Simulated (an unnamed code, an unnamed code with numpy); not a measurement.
# NaH: band edges against volume, part 3 of 3

Aim: follow the gap, extrema and masses of NaH with volume. The cell was relaxed beforehand at this level; its volume lies 5.3 % under that of the starting entry.

unnamed code; DFT PBEsol, scalar-relativistic, plane waves, PAW.

So far, gap on the ground-state mesh (eV): step 2 (tight relaxation) 3.61; step 5 (curvature at the band edges, V/V0 1.06) 3.52; step 8 (curvature at the band edges, V/V0 1.03) 3.56; step 11 (effective masses, V/V0 0.97) 3.65; step 14 (effective masses, V/V0 0.94) 3.70.

## Step 16: Bands over the whole zone, band mesh 18×18×18, V/V0 0.9

Input file input.yaml:

```yaml
crystal:
  lattice:
    - [0.0, 2.313012373, 2.313012373]
    - [2.313012373, 0.0, 2.313012373]
    - [2.313012373, 2.313012373, 0.0]
  atoms:
    - { symbol: Na, position: [0.0, 0.0, 0.0] }
    - { symbol: H, position: [0.5, 0.5, 0.5] }
kpoints:
  mp_grid: { grid: [8, 8, 8] }
  band_path:
    path:
      - [[0.0, 0.0, 0.0], [0.5, 0.0, 0.5], [0.625, 0.25, 0.625]]
      - [[0.375, 0.375, 0.75], [0.0, 0.0, 0.0], [0.5, 0.5, 0.5], [0.5, 0.25, 0.75], [0.5, 0.0, 0.5]]
    npoints: 8
hamiltonian:
  xc: pbesol
scf:
  occupations: { method: gaussian, width: 0.01 }
  n_extra_bands: 8
output:
  eigenvalues: true
  boltztrap: { nscf_kmesh: [18, 18, 18] }
checkpoint:
  read: start.run
  write: ck
  compress: false
  write_wavefunctions: false
  write_every: 100000
```

On the command line:

```console
$ dft run input.yaml --threads 4 --pin off --max-ram 8192MiB --backend cpu --events-out ev --progress --plain --runs-dir out
```

Numbers of over 12 decimals in the logs are rounded to 6 here.

What it wrote:

```text
[...]
Crystal: 2 atoms, lattice volume = 24.749 Å³
Basis set: ecut = 420 eV, 531 PW (Γ)
Bands: 13, of which v1, the nominal top of the filled ones, is band 5 counted from 1 (4 counted from 0)
Symmetry: 48 space group operations
[...]
k-points: 29 of 512
[...]
--- Band table (eV; the first three rows and the last of 29) ---
  k-point 0: bands = [... 1 lower, -20.2365, -20.2365, -20.2365, -2.5329, 13.1936, 17.9250, 17.9250, 17.9250, ... 4 higher]
  k-point 1: bands = [... 1 lower, -20.2589, -20.2390, -20.2390, -2.2317, 12.0787, 15.2555, 17.1861, 17.1861, ... 4 higher]
  k-point 2: bands = [... 1 lower, -20.3124, -20.2451, -20.2451, -1.3752, 9.2906, 13.8554, 16.3343, 16.3343, ... 4 higher]
  k-point 28: bands = [... 1 lower, -20.3273, -20.3273, -20.2898, 1.5650, 7.7112, 7.7112, 10.5906, 19.4506, ... 4 higher]
[key lines of the parts left out:]
SCF converged after 2 iterations
Free energy (F): -1491.886183 eV
Fermi energy:    3.452479 eV
```

Elapsed: 0.9 s, on 4 threads of Arm Neoverse V1, shared host; peak memory 0.26 GiB.

Electronic bands along the path, in eV, zero at the Fermi level of the run; v1 is the highest filled band, c1 the lowest empty one:

```
    point     v1    c1     c2
        Γ  -5.99  9.74  14.47
        X  -2.10  2.79   8.36
        U  -2.02  3.52   4.70
jump to K  -2.02  3.52   4.70
        Γ  -5.99  9.74  14.47
        L  -2.85  1.89   9.67
        W  -1.89  4.26   4.26
        X  -2.10  2.79   8.36
```

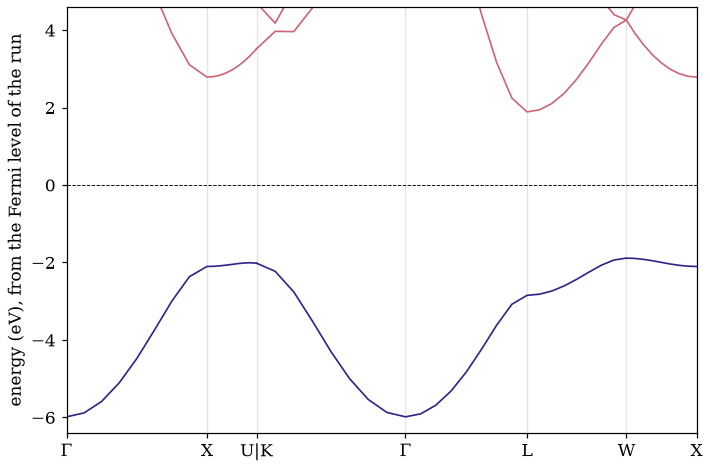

Electronic bands along the path; lines of filled and empty bands in two colours.

On this path the gap is indirect, 3.77 eV, with the valence top at W and the conduction bottom at L. The least direct gap is 4.73 eV.

## Step 17: Effective masses, V/V0 0.9

input.yaml, the sections that differ from step 16:

```yaml
kpoints:
  mp_grid: { grid: [8, 8, 8] }
output:
  eigenvalues: true
  eigenstates:
    kpoints:
      - [0.0, 0.0, -0.5]
      - [0.0, 0.002945019, -0.497054981]
      - [0.002945019, 0.0, -0.497054981]
      - [0.002945019, 0.002945019, -0.5]
      - [0.002082443, 0.002082443, -0.495835114]
      - [-0.002082443, 0.002082443, -0.5]
      - [0.002082443, 0.004164886, -0.497917557]
      - [-0.002082443, 0.0, -0.497917557]
      [... 204 more points cut here ...]
# crystal, hamiltonian, scf, checkpoint: as in step 16
```

What it wrote:

```text
[...]
Crystal: 2 atoms, lattice volume = 24.749 Å³
Basis set: ecut = 420 eV, 531 PW (Γ)
Bands: 13, of which v1, the nominal top of the filled ones, is band 5 counted from 1 (4 counted from 0)
Symmetry: 48 space group operations
[...]
k-points: 29 of 512
[...]
--- Band table (eV; the first three rows and the last of 29) ---
  k-point 0: bands = [... 1 lower, -20.2365, -20.2365, -20.2365, -2.5329, 13.1936, 17.9250, 17.9250, 17.9250, ... 4 higher]
  k-point 1: bands = [... 1 lower, -20.2589, -20.2390, -20.2390, -2.2317, 12.0787, 15.2555, 17.1861, 17.1861, ... 4 higher]
  k-point 2: bands = [... 1 lower, -20.3124, -20.2451, -20.2451, -1.3752, 9.2906, 13.8554, 16.3343, 16.3343, ... 4 higher]
  k-point 28: bands = [... 1 lower, -20.3273, -20.3273, -20.2898, 1.5650, 7.7112, 7.7112, 10.5906, 19.4506, ... 4 higher]
[key lines of the parts left out:]
SCF converged after 2 iterations
Free energy (F): -1491.886183 eV
Fermi energy:    3.452479 eV
```

Run time: 0.82 s. Hardware: 4 threads; peak memory 0.26 GiB.

Principal masses from central differences at 0.008 and 0.03 1/Å; none where several bands meet, where no mass tensor could be fitted or where the gap at the point is too small for a parabola; further search points (duplicates, points on the flank of a listed extremum, points without a mass tensor) are left out. Band extrema:

```
      band  point    k1    k2     k3  valleys in the zone  degeneracy  E - E_VBM (eV)  direct gap there (eV)  m1 (m_e)  m2 (m_e)  m3 (m_e)  DOS mass of one valley (m_e)  conductivity mass (m_e)  non-parabolicity (1/eV)
conduction      L     0     0   -0.5                    4           1           3.775                  4.735     0.219     0.997     0.997                         0.601                    0.456                        -
conduction      X     0  -0.5   -0.5                    3           1           4.673                  4.889     0.324      1.21      1.21                         0.779                    0.633                        -
   valence      W  0.25  -0.5  -0.25                    6           1               0                  6.146      1.09      1.09      3.13                          1.55                     1.39                        -
```

At V/V0 = 0.9 the gap is 3.77 eV, from W to L, against 3.70 eV (W to L) at 0.94.

## Step 18: Another volume, V/V0 0.85

The next volume of the series.

The cell differs from the one that the last finished run ended in (a 3.271 → 3.209 Å, b 3.271 → 3.209 Å, c 3.271 → 3.209 Å).

Input file input.yaml:

```yaml
crystal:
  lattice:
    - [0.0, 2.2693601692, 2.2693601692]
    - [2.2693601692, 0.0, 2.2693601692]
    - [2.2693601692, 2.2693601692, 0.0]
  atoms:
    - { symbol: Na, position: [0.0, 0.0, 0.0] }
    - { symbol: H, position: [0.5, 0.5, 0.5] }
kpoints:
  mp_grid: { grid: [8, 8, 8] }
hamiltonian:
  xc: pbesol
scf:
  occupations: { method: gaussian, width: 0.02 }
output:
  forces: true
  stress: true
  eigenvalues: true
  write_density: true
  write_potential: true
  elf: true
  volumetric_format: npy
```

What it wrote:

```text
[...]
Crystal: 2 atoms, lattice volume = 23.374 Å³
Basis set: ecut = 420 eV, 459 PW (Γ), exchange–correlation on 48×48×48 points (8 copies of the dense FFT grid, shifted against one another)
Bands: 9, of which v1, the nominal top of the filled ones, is band 5 counted from 1 (4 counted from 0)
Symmetry: 48 space group operations
[...]
k-points: 29 of 512
[...]
Free energy (F): -1491.850624 eV
[...]
Internal energy: -1491.850624 eV  (E = F + TS)
E sigma→0 (E₀):  -1491.850624 eV
Fermi energy:    3.848587 eV
[...]
--- Stress (GPa, compression-positive) ---
        5.293360      -0.000000       0.000000
       -0.000000       5.293360       0.000000
        0.000000      -0.000000       5.293360
  P = ⅓ Tr σ = 5.2934 GPa (52.934 kbar)
--- Band table (eV; the first three rows and the last of 29) ---
[...]
[key lines of the parts left out:]
SCF converged after 6 iterations
```

Wall time 0.38 s (4 threads); peak memory 0.26 GiB; 0.94 s of CPU time.

The run ends at a pressure of 5.29 GPa.

## Step 19: Band mesh and path, band mesh 18×18×18, V/V0 0.85

input.yaml, the sections that differ from step 18:

```yaml
kpoints:
  mp_grid: { grid: [8, 8, 8] }
  band_path:
    path:
      - [[0.0, 0.0, 0.0], [0.5, 0.0, 0.5], [0.625, 0.25, 0.625]]
      - [[0.375, 0.375, 0.75], [0.0, 0.0, 0.0], [0.5, 0.5, 0.5], [0.5, 0.25, 0.75], [0.5, 0.0, 0.5]]
    npoints: 8
scf:
  occupations: { method: gaussian, width: 0.01 }
  n_extra_bands: 8
output:
  eigenvalues: true
  boltztrap: { nscf_kmesh: [18, 18, 18] }
checkpoint:
  read: start.run
  write: ck
  compress: false
  write_wavefunctions: false
  write_every: 100000
# crystal, hamiltonian: as in step 18
```

What it wrote:

```text
[...]
Crystal: 2 atoms, lattice volume = 23.374 Å³
Basis set: ecut = 420 eV, 459 PW (Γ)
Bands: 13, of which v1, the nominal top of the filled ones, is band 5 counted from 1 (4 counted from 0)
Symmetry: 48 space group operations
[...]
k-points: 29 of 512
[...]
--- Band table (eV; the first three rows and the last of 29) ---
  k-point 0: bands = [... 1 lower, -19.8082, -19.8082, -19.8082, -2.3592, 14.1108, 18.7205, 18.7205, 18.7205, ... 4 higher]
  k-point 1: bands = [... 1 lower, -19.8354, -19.8112, -19.8112, -2.0432, 12.8916, 16.0217, 17.9961, 17.9961, ... 4 higher]
  k-point 2: bands = [... 1 lower, -19.9000, -19.8184, -19.8184, -1.1460, 9.9172, 14.6361, 17.1106, 17.1106, ... 4 higher]
  k-point 28: bands = [... 1 lower, -19.9170, -19.9170, -19.8721, 1.9135, 8.2199, 8.2199, 11.3069, 20.5583, ... 4 higher]
[key lines of the parts left out:]
SCF converged after 2 iterations
Free energy (F): -1491.850615 eV
Fermi energy:    3.848574 eV
```

Run time: 0.89 s. Hardware: 4 threads; peak memory 0.26 GiB; 2.7 s of CPU time.

The electronic bands at the labelled points (eV, zero at the Fermi level of the run; v1 is the highest filled band, c1 the lowest empty one):

| point | v1 | c1 | c2 |
| --- | --- | --- | --- |
| Γ | -6.21 | 10.26 | 14.87 |
| X | -2.17 | 2.87 | 8.52 |
| U | -2.07 | 3.61 | 4.85 |
| jump to K | -2.07 | 3.61 | 4.85 |
| Γ | -6.21 | 10.26 | 14.87 |
| L | -2.92 | 1.94 | 10.05 |
| W | -1.94 | 4.37 | 4.37 |
| X | -2.17 | 2.87 | 8.52 |

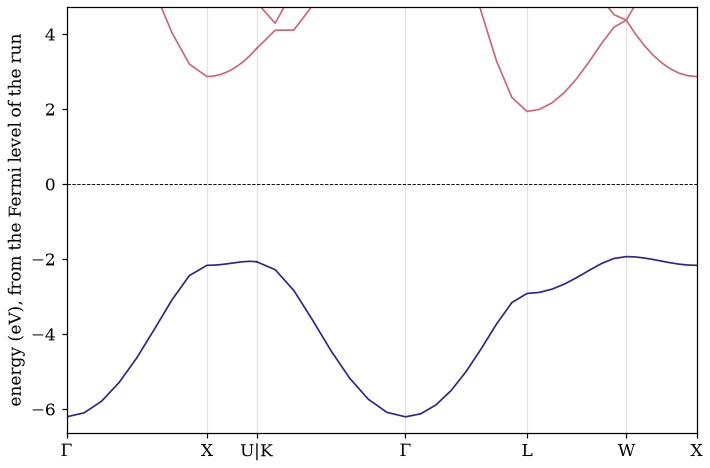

Electronic bands along the path; lines of filled and empty bands in two colours.

On this path the gap is indirect, 3.87 eV, with the valence top at W and the conduction bottom at L. The least direct gap is 4.85 eV.

## Step 20: Effective masses, V/V0 0.85

input.yaml, the sections that differ from step 19:

```yaml
kpoints:
  mp_grid: { grid: [8, 8, 8] }
output:
  eigenvalues: true
  eigenstates:
    kpoints:
      - [0.0, 0.0, -0.5]
      - [0.0, 0.002889439, -0.497110561]
      - [0.002889439, 0.0, -0.497110561]
      - [0.002889439, 0.002889439, -0.5]
      - [0.002043142, 0.002043142, -0.495913716]
      - [-0.002043142, 0.002043142, -0.5]
      - [0.002043142, 0.004086284, -0.497956858]
      - [-0.002043142, 0.0, -0.497956858]
      [... 204 more points cut here ...]
# crystal, hamiltonian, scf, checkpoint: as in step 19
```

What it wrote:

```text
[...]
Crystal: 2 atoms, lattice volume = 23.374 Å³
Basis set: ecut = 420 eV, 459 PW (Γ)
Bands: 13, of which v1, the nominal top of the filled ones, is band 5 counted from 1 (4 counted from 0)
Symmetry: 48 space group operations
[...]
k-points: 29 of 512
[...]
--- Band table (eV; the first three rows and the last of 29) ---
  k-point 0: bands = [... 1 lower, -19.8082, -19.8082, -19.8082, -2.3592, 14.1108, 18.7205, 18.7205, 18.7205, ... 4 higher]
  k-point 1: bands = [... 1 lower, -19.8354, -19.8112, -19.8112, -2.0432, 12.8916, 16.0217, 17.9961, 17.9961, ... 4 higher]
  k-point 2: bands = [... 1 lower, -19.9000, -19.8184, -19.8184, -1.1460, 9.9172, 14.6361, 17.1106, 17.1106, ... 4 higher]
  k-point 28: bands = [... 1 lower, -19.9170, -19.9170, -19.8721, 1.9135, 8.2199, 8.2199, 11.3069, 20.5583, ... 4 higher]
[key lines of the parts left out:]
SCF converged after 2 iterations
Free energy (F): -1491.850615 eV
Fermi energy:    3.848574 eV
```

The job ended after 0.81 s (4 threads; peak memory 0.26 GiB).

At V/V0 = 0.85 the gap is 3.87 eV, from W to L, against 3.77 eV (W to L) at 0.9.

## Step 21: The series

This step: DFT PBEsol, scalar-relativistic, plane waves, PAW (unnamed code with numpy post-processing).

Series, by row:

```
V/V0  pressure (GPa)  gap (eV)  VBM  CBM  electron conductivity mass (m_e)  hole conductivity mass (m_e)
1.06           -1.25     3.518    W    L                             0.466                           1.4
1.03           -0.67     3.561    W    L                             0.464                          1.48
0.97            0.78     3.654    W    L                              0.45                          1.39
0.94            1.67     3.705    W    L                             0.458                          1.43
 0.9            3.08     3.775    W    L                             0.456                          1.39
0.85            5.29      3.87    W    L                             0.453                          1.41
```

The gap by pressure:

| pressure (GPa) | gap (eV) |
| --- | --- |
| -1.25 | 3.52 |
| -0.67 | 3.56 |
| 0.78 | 3.65 |
| 1.67 | 3.70 |
| 3.08 | 3.77 |
| 5.29 | 3.87 |

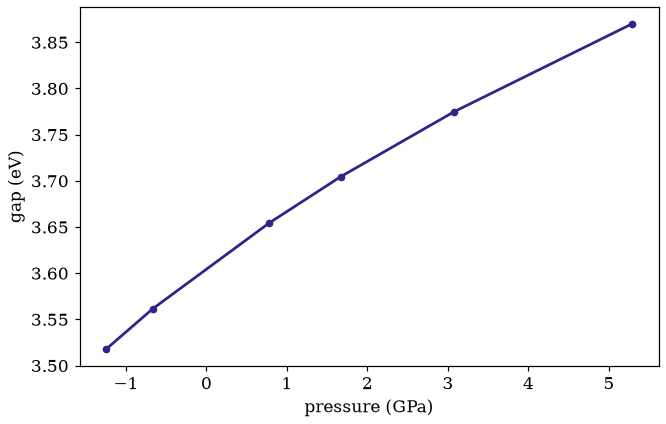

Gap, plotted against pressure.

## Step 22: What came out

- V/V0, first and last: 1.06 and 0.85
- pressure (GPa), first and last: -1.25 and 5.29
- gap (eV), first and last: 3.518 and 3.870
- electron conductivity mass (m_e), first and last: 0.466 and 0.453
- hole conductivity mass (m_e), first and last: 1.4 and 1.41

In words: A parabola through the 4 points from -1.2 to 1.7 GPa with the conduction minimum at L gives a gap of 3.61 eV and a slope of 66 meV/GPa at zero pressure. The gap opens with pressure over the whole range. A real crystal may change phase within this range. Semilocal functionals usually give gaps that are too small, and light masses that are too light along with them.

[Launcher and loader lines and one remark on files are left out of these logs.]

[Logs are printed without paths, hosts, clocks, repeated set-up lines and the standing remarks that a program may print on its own settings, such as how far it seeks lower states.]

[Hosts, paths, dates, database ids (printed as entryN), source tags and the programs' standing remarks are cut or masked in the printed files.]
